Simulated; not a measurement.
# Mg: vibrational heat capacity

Magnesium (Mg) in the hexagonal space group P6₃/mmc; a = 3.187 Å and c = 5.130 Å. The phonons behind the curve were computed with PBEsol from force constants that density-functional perturbation theory gave on 3 × 3 × 2 wavevectors (a plane-wave cutoff of 1034 eV and 12 × 12 × 6 k-points).

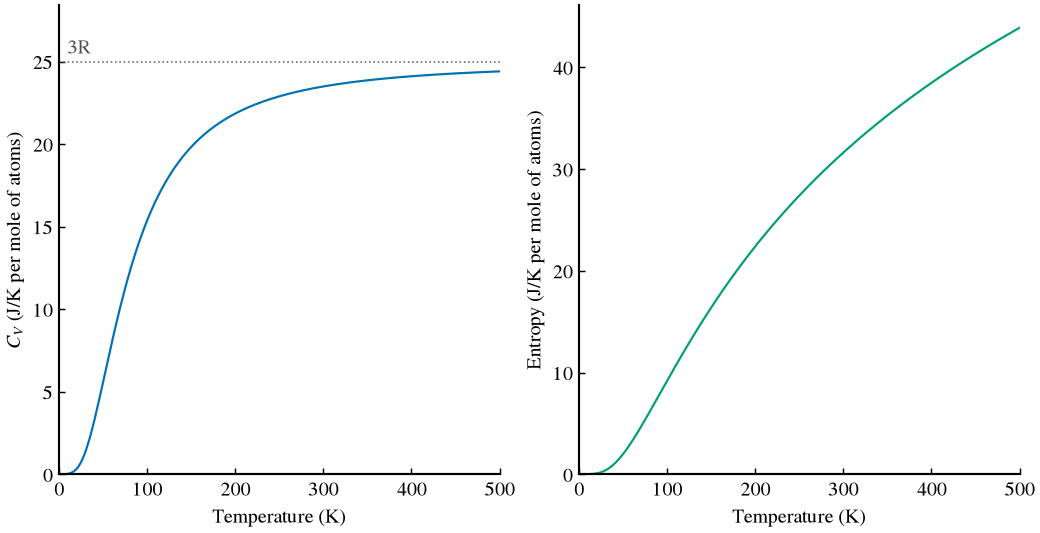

At 300 K the heat capacity is 23.5 J/K per mole of atoms, 94 % of the classical 3R = 24.9. It passes half of the classical value at 82 K. The highest phonon frequency is 256 cm⁻¹, which corresponds to 368 K: far below that temperature the stiffest modes are hardly excited. The vibrational entropy at 300 K is 31.6 J/K per mole of atoms. All of this is harmonic, at constant volume.

Cost of the run (DFPT phonons and electron-phonon coupling, PBEsol, Mg, 2 atoms, k-mesh 12×12×6, cutoff 1034 eV, q-mesh 3×3×2): 2 min of wall time on 16 threads of Arm Neoverse V1, shared host.
